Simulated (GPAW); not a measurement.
The S K edge of atom 2 in TaS2 (R-3m), with 3 Ta at 2.45 Å (pyramidal, site symmetry 3m), was computed in 2 ways: excited-electron core hole (neutral cell) and no core hole. Program and functional: GPAW, LDA, without spin-orbit coupling, Gaussian full width 0.9 eV up to 4 eV, rising linearly to 3.5 eV at 25 eV; cells of 3 and 12 atoms (the run without a hole in the smaller).

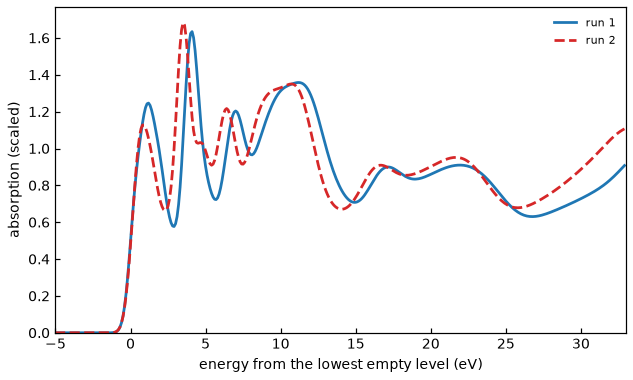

Each run is counted from its own lowest empty level or Fermi level and scaled to a mean of 1 over its first 20 eV.

The database entry behind the starting cell has ideal inner coordinates that were not refined, so it need not match the best structure at ambient conditions.

Q: Which run is which?

Run 1: no core hole (area from −2 to 6 eV 6.1, main maxima 1.2 eV (1.25), 4.1 eV (1.63), 7.0 eV (1.20) and 11.2 eV (1.36)). Run 2: excited-electron core hole (neutral cell) (area from −2 to 6 eV 6.3, main maxima 0.9 eV (1.13), 3.5 eV (1.68), 6.4 eV (1.22) and 10.7 eV (1.35)). With each curve scaled to its own mean, the area from −2 to 6 eV with the hole is 6.3 against 6.1, and the centre of weight from −1 to 20 eV moves by -0.1 eV (first and strongest maxima below 20 eV: 1.2 eV (1.25), 4.1 eV (1.63) and 11.2 eV (1.36) without the hole, 0.9 eV (1.13), 3.5 eV (1.68), 6.4 eV (1.22) and 10.7 eV (1.35) with it); the shape changes all the same, by 18 % r.m.s.

Run times and hardware (GPAW, LDA, TaS2, cutoff 430 eV), all on 4 MPI ranks of Arm Neoverse V2, shared host:

| run | atoms | k-mesh | spectrum's k-mesh | empty bands | core hole | wall time |
| --- | --- | --- | --- | --- | --- | --- |
| SCF | 3 | 9×9×9 | – | – | – | 39 s |
| core-level spectrum | 3 | 12×12×12 | 11×11×11 | 43 | – | 7.9 min |
| core-level spectrum | 12 | 5×5×5 | 6×6×6 | 161 | XCH | 11 min |

[Hosts, paths, dates, database ids (printed as entryN), source tags and the programs' standing remarks are cut or masked in the printed files.]

[Lists of maxima count a maximum above −3 eV only where it reaches 4 % of the highest in the window and stands out from its surroundings by 2 % of it (1.5 % where it reaches 55 %); shoulders and weaker maxima are passed over, and of the rest the first, up to two pre-edge ones and the few strongest are named.]
